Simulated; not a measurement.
## Run report: BN, geometry relaxation

BN (2 atoms in the cell), computed with DFT LDA+D3(BJ), scalar-relativistic, plane waves, PAW, PAW set soft_1, no spin polarisation.

The structure derives from a Materials Project entry. Figures and captions count atoms from 1; the log counts them from 0 in places.

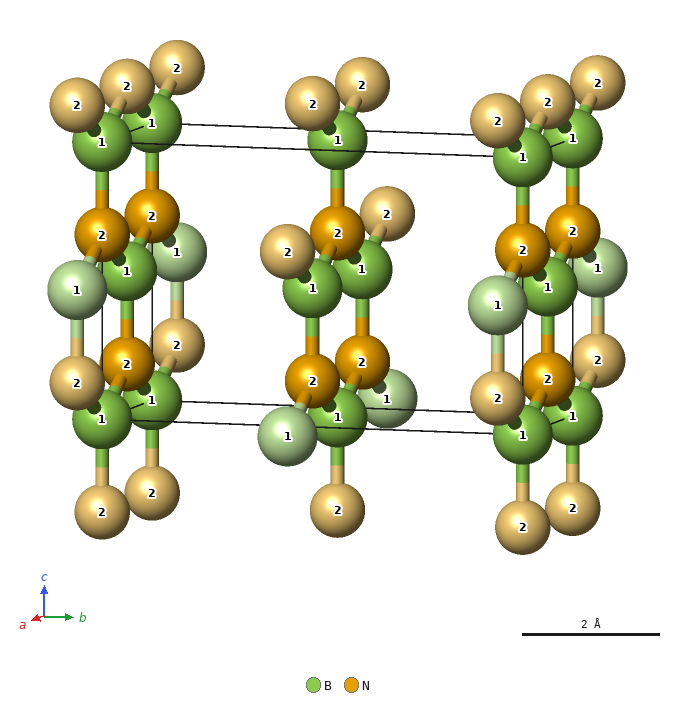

Fig. 1: The input geometry (ball-and-stick view of the cell 4 times as large as that of the calculation, set on its symmetry axes, seen slightly off an axis; neighbours outside the cell are drawn fainter; atoms are numbered from 1 in the order of the input). Near neighbours in the crystal (not all of them lie inside the picture): B has 3 N at 1.36 to 1.40 Å; N has 3 B at 1.36 to 1.40 Å.

### Key numbers

- outcome: converged
- space group (tolerance 0.01 Å): Fmm2 (42)
- electrons treated: 8
- free energy: −526.4844 eV
- Fermi energy: 7.627 eV
- gap on the k-point mesh: 3.73 eV
- pressure: 27.76 GPa
- final volume: 16.10 Å³
- largest force (length of the vector) at the end: 0.001 eV/Å
- final cell: a = 3.807 Å, b = 2.380 Å, c = 3.441 Å, α = 79.39°, β = 37.91°, γ = 62.70°
- hardware: 1 thread of Intel Xeon (Granite Rapids), 32 GiB of memory available, shared host
- wall time: 14 s
- peak memory: 0.43 GiB

Notes on the run: the PAW datasets were made with another functional; the SCF threshold is looser than advised for the printed stress; the dispersion correction has no parameters fitted for this combination and takes those fitted for PBE.

### The input
```yaml
crystal:
  lattice:
    - [0.0, 3.2148990272, 2.0382966654]
    - [1.2281266208, 0.0, 2.0382966654]
    - [1.2281266208, 3.2148990272, 0.0]
  atoms:
    - { symbol: B, position: [0.0002266863, 0.0002266863, 0.9997733137] }
    - { symbol: "N", position: [0.6664733037, 0.6664733037, 0.3335266963] }
basis:
  ecutwfc: 520.0
kpoints:
  mp_grid: { grid: [12, 12, 12] }
hamiltonian:
  xc: lda
  pseudopotentials: { kind: paw, paw: { folder: soft_1 } }
  dispersion: d3bj
scf:
  occupations: { method: gaussian, width: 0.05 }
output:
  forces: true
  stress: true
  eigenvalues: true
  write_density: true
  write_potential: true
  elf: true
  volumetric_format: npy
relax:
  adjacent_minimum: "off"
  f_tol: 0.01
  max_steps: 30
```

Command:
```bash
dft run input.yaml --threads 1 --pin off --max-ram 2048MiB --backend cpu --events-out ev --progress --plain --runs-dir out
```

### Log
```
Warning: [file] the record states the generating functional pbe (its physics header spells it `PBE`), which answers neither for hamiltonian.xc's functional nor for the lda family's — results may be inconsistent (PPs are generated against a specific XC)
Warning: [file] the record states the generating functional pbe (its physics header spells it `PBE`), which answers neither for hamiltonian.xc's functional nor for the lda family's — results may be inconsistent (PPs are generated against a specific XC)
Warning: the engine holds no damping parameters fitted to this dispersion correction and functional, so the run takes those fitted to pbe (hamiltonian.dispersion, under Limitations)
Warning: output.stress: scf.convergence.dr2_threshold = 1e-7 eV (the SCF's general default) is looser than the 2e-10 eV advised for a printed stress (1e-10 eV for each atom of the cell: 2). What an SCF threshold leaves in a stress goes as its square root, and in the free energy as the threshold itself, and one threshold admits the most on a small cell: of the crystals measured, under no hybrid functional and no lock of the moments, on runs that ended without the residual-converged pass, on stresses that held no estimate of that error, the worst erred by over 100 MPa in a component at 1e-7 eV an atom and by under 5 at 1e-10. Every solve of this run answers to scf.convergence.dr2_threshold, and the tensor of one is reported: a single SCF on the reported geometry and on this run's grids (its basis.xc_grid and basis.ecutrho_ratio typed), with scf.convergence.dr2_threshold at 2e-10 eV or tighter, prints it and tightens no other solve. Else set scf.convergence.dr2_threshold to 2e-10 eV or tighter. The threshold is an SCF's pass mark: one that does not reach it within its budget of iterations ends unconverged, or closes short of it on a stop that the run arms, and scf.convergence.dr2_threshold's page says what that costs each kind of run
Engine: dft, x86_64-unknown-linux-gnu
Pseudopotentials: kind: paw
Pseudopotential: B, paw, valence charge 3, recommended cutoff 420 eV (normal), [file]
Pseudopotential: N, paw, valence charge 5, recommended cutoff 420 eV (normal), [file]
Functional definition: SPW92
  exchange = slater_x
  correlation = pw_c
Crystal: 2 atoms, lattice volume = 16.096 Å³
Basis set: ecut = 520 eV, 437 PW (Γ)
Bands: 8, of which v1, the nominal top of the filled ones, is band 4 counted from 1 (3 counted from 0)
Symmetry: 4 space group operations
Space group: Fmm2 (ITA 42), of the structure as read, at distance tolerance 2.5e-5 Å
k-points: 280 of 1728 (time reversal used)
Non-local potential: B, projectors of the file, l = 0: 2, l = 1: 2, l = 2: 1
Non-local potential: N, projectors of the file, l = 0: 2, l = 1: 2, l = 2: 1
PAW form: soft (Blöchl's): semilocal exchange-correlation on the pseudo side does not see the compensation charge
PAW frozen core: B, regenerated for the run's functional, and the local potential with it (the file was generated under x = pbe(κ = 0.804, μ = 0.2195149727645171), c = pbe(β = 0.06672455060314922))
PAW frozen core: N, regenerated for the run's functional, and the local potential with it (the file was generated under x = pbe(κ = 0.804, μ = 0.2195149727645171), c = pbe(β = 0.06672455060314922))
PAW one-centre angular grid: B, 110 points (default); XC on 64 Gauss nodes
PAW one-centre angular grid: N, 110 points (default); XC on 64 Gauss nodes
Initial density: superposition of atomic densities (chi_scale 0.1, normalization cell, long waves kept (reshape's long-wave potential 0.01 eV rms))
Initial wavefunctions: pseudopotential atomic-orbital guess
Functional: x = slater, c = lda
SCF iter   1: F=—  HF=-528.329248 eV  |F-HF|=—  |Δ(HF+E_count)|=         —  Δρ=1.73e-1  dr2=4.58e0  ethr=3.10e-3  ⟨swp⟩=4.4  Hψ=15120  notcnv=0
preconditioner: auto → none  [insulator: Δε(μ)=5.427 eV  Ē_g=21.147 eV  σ=0.050 eV  W_gap=1.00  n_scr=2 (ndim 8)  ℏωp=26.2 eV  f_vac=0.000  D(μ)=0.00/eV (n_scr^D=0)  ε∞_Penn≈2.5]
SCF iter   2: F=—  HF=-526.642007 eV  |F-HF|=—  |Δ(HF+E_count)|=    1.69e0  Δρ=7.52e-2  dr2=4.74e-1  ethr=3.10e-3  ⟨swp⟩=3.0  Hψ=7643  notcnv=0
SCF iter   3: F=—  HF=-526.491637 eV  |F-HF|=—  |Δ(HF+E_count)|=   1.50e-1  Δρ=2.36e-2  dr2=4.90e-2  ethr=3.10e-3  ⟨swp⟩=2.3  Hψ=5331  notcnv=0
SCF iter   4: F=—  HF=-526.479678 eV  |F-HF|=—  |Δ(HF+E_count)|=   1.20e-2  Δρ=1.02e-2  dr2=9.47e-3  ethr=6.12e-4  ⟨swp⟩=1.5  Hψ=3584  notcnv=0
SCF iter   5: F=—  HF=-526.476903 eV  |F-HF|=—  |Δ(HF+E_count)|=   2.77e-3  Δρ=1.97e-3  dr2=3.45e-4  ethr=1.18e-4  ⟨swp⟩=3.0  Hψ=4475  notcnv=0
SCF iter   6: F=—  HF=-526.476814 eV  |F-HF|=—  |Δ(HF+E_count)|=   8.93e-5  Δρ=2.51e-4  dr2=5.63e-6  ethr=4.32e-6  ⟨swp⟩=1.9  Hψ=3361  notcnv=0
SCF iter   7: F=-526.476812 eV  HF=-526.476812 eV  |F-HF|=1.13e-8  |Δ(HF+E_count)|=   1.58e-6  Δρ=1.56e-5  dr2=2.30e-8  ethr=3.12e-8  ⟨swp⟩=10.3  Hψ=17143  notcnv=0
SCF 1 converged in 7 iterations: F = -526.476812 eV  dr2 = 2.30e-8
  greatest PAW one-centre occupation: 0.810 electrons in one spin orbital (limit 2), on the N atom at site 1 (counted from 0), in its partial waves of l = 0
relax step   1: F+E_penalty+E_count = -526.47681226 eV  Δ(F+E_penalty+E_count) = +0.000e0 eV  max|allowed force component| = 9.507e-1 eV/Å  Δτ_max = 0.0000 Å  (7 SCF iters, dr2 threshold 2.50e-6 eV, accepted)
Initial density: handed on by an earlier stage of this run
Initial wavefunctions: those handed on with the density
iter 1 solved again at ethr=4.42e-6 eV; its pass at ethr=3.10e-3 eV (dr2=3.54e-4 eV) is discarded
SCF iter   1: F=—  HF=-526.482079 eV  |F-HF|=—  |Δ(HF+E_count)|=         —  Δρ=1.91e-3  dr2=3.66e-4  ethr=4.42e-6  ⟨swp⟩=1.0  Hψ=11652  notcnv=0
preconditioner: auto → none  [insulator: Δε(μ)=3.651 eV  Ē_g=19.623 eV  σ=0.050 eV  W_gap=1.00  n_scr=2 (ndim 8)  ℏωp=26.2 eV  f_vac=0.000  D(μ)=0.00/eV (n_scr^D=0)  ε∞_Penn≈2.8]
SCF iter   2: F=—  HF=-526.481920 eV  |F-HF|=—  |Δ(HF+E_count)|=   1.58e-4  Δρ=6.44e-4  dr2=3.57e-5  ethr=4.42e-6  ⟨swp⟩=2.0  Hψ=3179  notcnv=0
SCF iter   3: F=-526.481906 eV  HF=-526.481906 eV  |F-HF|=1.28e-8  |Δ(HF+E_count)|=   1.46e-5  Δρ=8.36e-5  dr2=2.89e-7  ethr=4.46e-7  ⟨swp⟩=11.3  Hψ=17925  notcnv=0
SCF 2 converged in 3 iterations: F = -526.481906 eV  dr2 = 2.89e-7
  Residual-converged pass: ⟨swp⟩=1.0  Hψ=3364  notcnv=0  max |occ|·‖R‖ = 7.1e-9 eV (tolerance 1.0e-8 eV)  dr2=2.89e-7  dr2_onsite=6.72e-8  max |Δocc| = 0.0e0
relax step   2: F+E_penalty+E_count = -526.48190587 eV  Δ(F+E_penalty+E_count) = -5.094e-3 eV  max|allowed force component| = 5.392e-1 eV/Å  Δτ_max = 0.0034 Å  (3 SCF iters, dr2 threshold 5.65e-5 eV, accepted)
SCF iter   1: F=—  HF=-526.484666 eV  |F-HF|=—  |Δ(HF+E_count)|=         —  Δρ=2.49e-3  dr2=6.15e-4  ethr=7.81e-5  ⟨swp⟩=2.5  Hψ=9028  notcnv=0
preconditioner: auto → none  [insulator: Δε(μ)=3.730 eV  Ē_g=19.620 eV  σ=0.050 eV  W_gap=1.00  n_scr=2 (ndim 8)  ℏωp=26.2 eV  f_vac=0.000  D(μ)=0.00/eV (n_scr^D=0)  ε∞_Penn≈2.8]
SCF iter   2: F=—  HF=-526.484404 eV  |F-HF|=—  |Δ(HF+E_count)|=   2.61e-4  Δρ=8.53e-4  dr2=6.05e-5  ethr=7.69e-6  ⟨swp⟩=1.2  Hψ=4602  notcnv=0
SCF iter   3: F=—  HF=-526.484381 eV  |F-HF|=—  |Δ(HF+E_count)|=   2.37e-5  Δρ=1.09e-4  dr2=4.69e-7  ethr=2.27e-7  ⟨swp⟩=11.5  Hψ=18442  notcnv=0
SCF iter   4: F=-526.484381 eV  HF=-526.484381 eV  |F-HF|=9.95e-8  |Δ(HF+E_count)|=   1.10e-7  Δρ=3.33e-5  dr2=1.27e-7  ethr=5.86e-9  ⟨swp⟩=8.9  Hψ=14966  notcnv=0
SCF 3 converged in 4 iterations: F = -526.484381 eV  dr2 = 1.27e-7
  greatest PAW one-centre occupation: 0.809 electrons in one spin orbital (limit 2), on the N atom at site 1 (counted from 0), in its partial waves of l = 0
relax step   3: F+E_penalty+E_count = -526.48438065 eV  Δ(F+E_penalty+E_count) = -2.475e-3 eV  max|allowed force component| = 1.694e-2 eV/Å  Δτ_max = 0.0045 Å  (4 SCF iters, dr2 threshold 1.82e-5 eV, accepted)
iter 1 solved again at ethr=1.59e-9 eV; its pass at ethr=3.10e-3 eV (dr2=1.27e-7 eV) is discarded
SCF iter   1: F=—  HF=-526.484381 eV  |F-HF|=—  |Δ(HF+E_count)|=         —  Δρ=3.33e-5  dr2=1.27e-7  ethr=1.59e-9  ⟨swp⟩=1.0  Hψ=11200  notcnv=0
preconditioner: auto → none  [insulator: Δε(μ)=3.723 eV  Ē_g=19.621 eV  σ=0.050 eV  W_gap=1.00  n_scr=2 (ndim 8)  ℏωp=26.2 eV  f_vac=0.000  D(μ)=0.00/eV (n_scr^D=0)  ε∞_Penn≈2.8]
SCF iter   2: F=-526.484381 eV  HF=-526.484381 eV  |F-HF|=6.81e-9  |Δ(HF+E_count)|=   3.48e-8  Δρ=1.02e-5  dr2=1.02e-8  ethr=1.25e-9  ⟨swp⟩=5.7  Hψ=11573  notcnv=0
SCF 4 converged in 2 iterations: F = -526.484381 eV  dr2 = 1.02e-8
relax step   4: F+E_penalty+E_count = -526.48438071 eV  Δ(F+E_penalty+E_count) = -5.789e-8 eV  max|allowed force component| = 1.696e-2 eV/Å  Δτ_max = 0.0000 Å  (2 SCF iters, accepted)
SCF iter   1: F=—  HF=-526.484384 eV  |F-HF|=—  |Δ(HF+E_count)|=         —  Δρ=9.17e-5  dr2=8.17e-7  ethr=1.02e-7  ⟨swp⟩=2.5  Hψ=7711  notcnv=0
preconditioner: auto → none  [insulator: Δε(μ)=3.726 eV  Ē_g=19.621 eV  σ=0.050 eV  W_gap=1.00  n_scr=2 (ndim 8)  ℏωp=26.2 eV  f_vac=0.000  D(μ)=0.00/eV (n_scr^D=0)  ε∞_Penn≈2.8]
SCF iter   2: F=-526.484383 eV  HF=-526.484383 eV  |F-HF|=4.33e-8  |Δ(HF+E_count)|=   3.37e-7  Δρ=3.18e-5  dr2=8.19e-8  ethr=1.25e-9  ⟨swp⟩=6.4  Hψ=13424  notcnv=0
SCF 5 converged in 2 iterations: F = -526.484383 eV  dr2 = 8.19e-8
relax step   5: F+E_penalty+E_count = -526.48438319 eV  Δ(F+E_penalty+E_count) = -2.477e-6 eV  max|allowed force component| = 1.077e-3 eV/Å  Δτ_max = 0.0002 Å  (2 SCF iters, accepted)
```

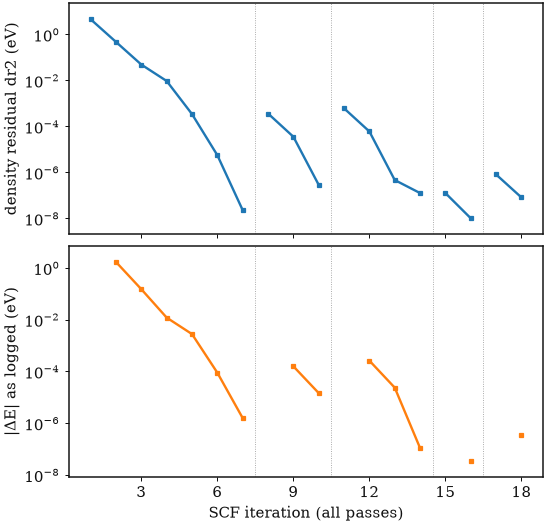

Fig. 2: Convergence of the self-consistent field: density residual dr2 and size of the energy change against the SCF iteration. The dotted lines part the SCF passes of the relaxation: geometry steps, rejected trials and re-solves on a re-selected basis. The 5 passes take 2 to 7 iterations each, 18 in all.

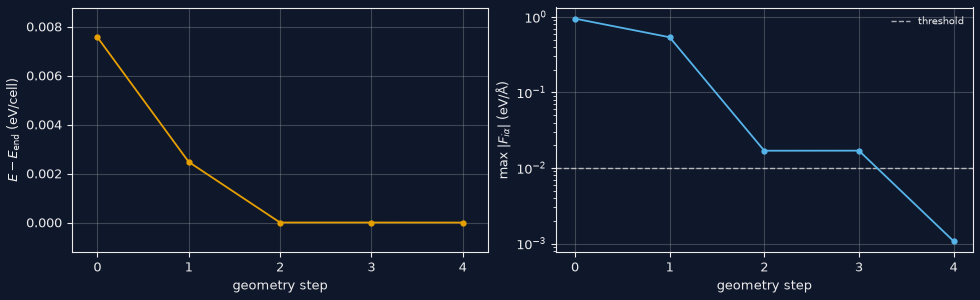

Fig. 3: Progress of the relaxation, step by step (the first geometry is step 0 here and step 1 in the log). The largest moves, 0.008 Å, are those of B1 and N2. Largest moves by element: N 0.008 Å, B 0.008 Å. The lattice vectors keep their values. Distances before and after: B1–N2 1.361 → 1.377 Å. The space group stays Fmm2 (No. 42). After 4 geometry steps the energy has fallen by 7.6 meV per cell of the calculation. The largest force component goes from 0.95 to 0.0011 eV/Å. (Atoms are counted from 1 in the order of the input.)

```
SCF converged after 2 iterations
Free energy (F): -526.484383 eV
Harris-Foulkes:  -526.484383 eV  (|F-HF|=4.33e-8)
Internal energy: -526.484383 eV  (E = F + TS)
E sigma→0 (E₀):  -526.484383 eV
Fermi energy:    7.626784 eV
--- Per-component energies (eV) ---
  E_band       = -14.402780
  E_kinetic    = 187.235989
  E_local      = -326.436971  (includes V_loc(G=0)·N_el)
  E_nonlocal   = 46.100609
  E_hartree    = 109.756331
  E_xc         = -92.371600
  E_vxc        = -114.581815  (∫ρ·V_xc dr)
  E_paw        = -192.825824  (= ΣΔE_a)
  E_vpaw       = -26.232947  (= ΣTr[D̂ρ^β])
  E_aug_tail   = -0.000057  (compensation charges beyond the density's cutoff)
  E_ewald      = -257.751911
  E_disp       = -0.316827  (pairwise vdW)
  E_core_change = 0.125878  (= ΣΔE_core)
  E_smearing   = -0.000000  (= −TS)
  E_closure    = -0.000000  (closes the sum)
  Σ components = -526.484383   (vs F -526.484383, Δ=0.00e0)
--- Forces (eV/Å), atoms counted from 1 ---
  atom   1  B      0.00000000     0.00000000    -0.00113619
  atom   2  N      0.00000000    -0.00000000     0.00101731
  max |Σ_I F_I| component: 1.19e-4 eV/Å
--- Stress (GPa, compression-positive) ---
       27.841076       0.000000      -0.000000
        0.000000      -3.402999       0.000000
       -0.000000       0.000000      58.856456
  P = ⅓ Tr σ = 27.7648 GPa (277.648 kbar)
--- Band table (eV; the first three rows and the last of 280) ---
  k-point 0: bands = ["-12.8016", "0.9174", "4.1080", "4.7191", "10.6433", "18.0223", "18.2618", "19.9858"]
  k-point 1: bands = ["-12.6509", "1.0447", "3.5984", "4.3590", "10.9822", "18.0816", "18.8752", "19.3935"]
  k-point 2: bands = ["-12.2068", "1.4225", "2.1844", "3.6206", "11.8935", "17.7953", "18.1628", "20.5878"]
  k-point 279: bands = ["-8.9845", "-3.7577", "0.7188", "5.4787", "12.1696", "15.5330", "18.5657", "20.3441"]
--- Relaxed structure (5 steps of the walk, 5 accepted, 0 SCFs on fresh bases) ---
  F+E_penalty+E_count = -526.48438319 eV   max|allowed force component| = 1.077e-3 eV/Å
  atoms:
    - { symbol: B, position: [0.002203071000892774, 0.002203071000892885, 0.9977969289991072] }
    - { symbol: N, position: [0.6644969189991072, 0.6644969189991072, 0.33550308100089277] }
```

### Trajectory as extended XYZ (Å, eV, eV/Å), 5 frames, from step=1 to step=5
```
2
Lattice="0.0000 3.2149 2.0383 1.2281 0.0000 2.0383 1.2281 3.2149 0.0000" Properties=species:S:1:pos:R:3:forces:R:3 step=1 energy=-526.47681
B     1.2281    3.2149    0.0009    0.0000   0.0000   0.9507
N     1.2281    3.2149    2.7169    0.0000   0.0000  -0.9507
2
Lattice="0.0000 3.2149 2.0383 1.2281 0.0000 2.0383 1.2281 3.2149 0.0000" Properties=species:S:1:pos:R:3:forces:R:3 step=2 energy=-526.48191
B     1.2281    3.2149    0.0043    0.0000   0.0000   0.5393
N     1.2281    3.2149    2.7135    0.0000   0.0000  -0.5391
2
Lattice="0.0000 3.2149 2.0383 1.2281 0.0000 2.0383 1.2281 3.2149 0.0000" Properties=species:S:1:pos:R:3:forces:R:3 step=3 energy=-526.48438
B     1.2281    3.2149    0.0088    0.0000   0.0000   0.0169
N     1.2281    3.2149    2.7090    0.0000   0.0000  -0.0170
2
Lattice="0.0000 3.2149 2.0383 1.2281 0.0000 2.0383 1.2281 3.2149 0.0000" Properties=species:S:1:pos:R:3:forces:R:3 step=4 energy=-526.48438
B     1.2281    3.2149    0.0088    0.0000   0.0000   0.0170
N     1.2281    3.2149    2.7090    0.0000   0.0000  -0.0170
2
Lattice="0.0000 3.2149 2.0383 1.2281 0.0000 2.0383 1.2281 3.2149 0.0000" Properties=species:S:1:pos:R:3:forces:R:3 step=5 energy=-526.48438
B     1.2281    3.2149    0.0090    0.0000   0.0000  -0.0011
N     1.2281    3.2149    2.7089    0.0000   0.0000   0.0010
```

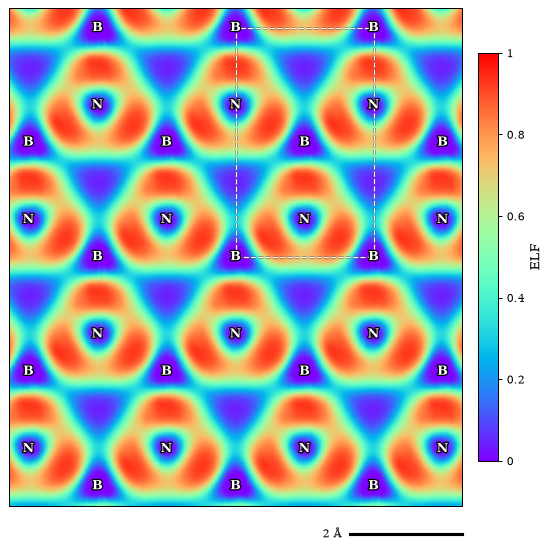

Fig. 4: Electron localisation function on the (010) plane of the conventional cell. The plane passes through B and N nuclei. The fields are those of the smooth PAW valence density.

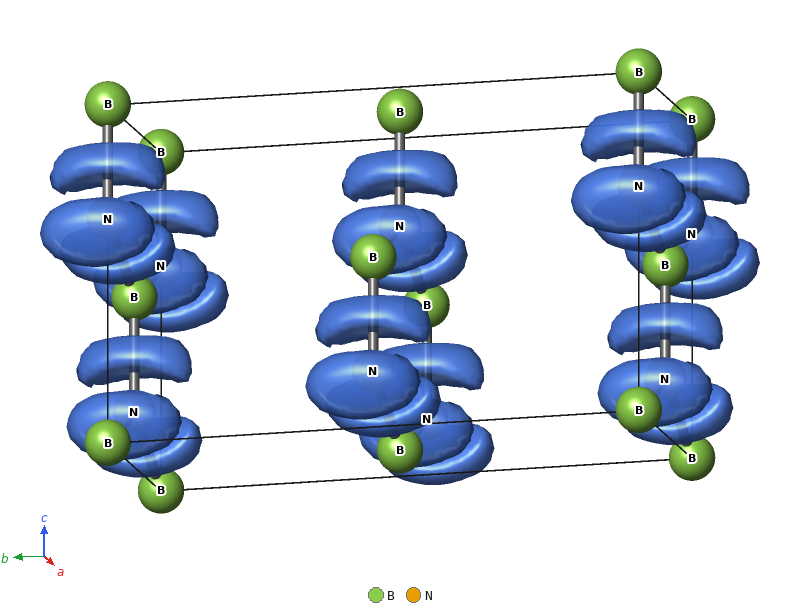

Fig. 5: Isosurface of the ELF at 0.8 (blue), seen at an oblique angle. Core shells and regions of very low density are left out. Sticks mark near contacts. The outline is the cell set on symmetry axes. Values along the shortest contacts: B–N (1.38 Å): the ELF peaks at about 0.95 between the atoms, which marks a shared but strongly polarised pair.

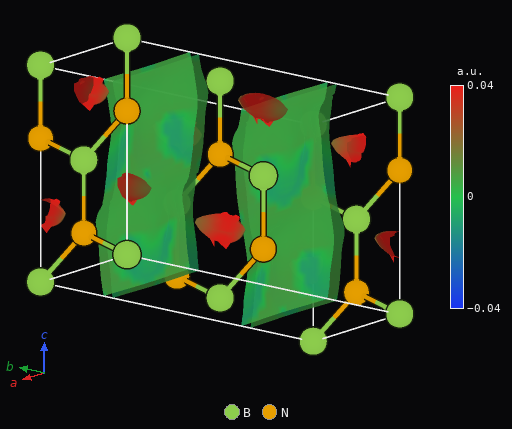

Fig. 6: Non-covalent interaction (NCI) plot: the surface where the reduced density gradient is 0.5, for densities under 0.05 a.u., coloured by sign(λ₂)ρ; seen at an oblique angle. The outline is the cell set on symmetry axes. Sheets between layers or molecules: weak, van der Waals-like contact (green) (×2); inside the ring or cage of B and N: steric crowding (red) (×4).
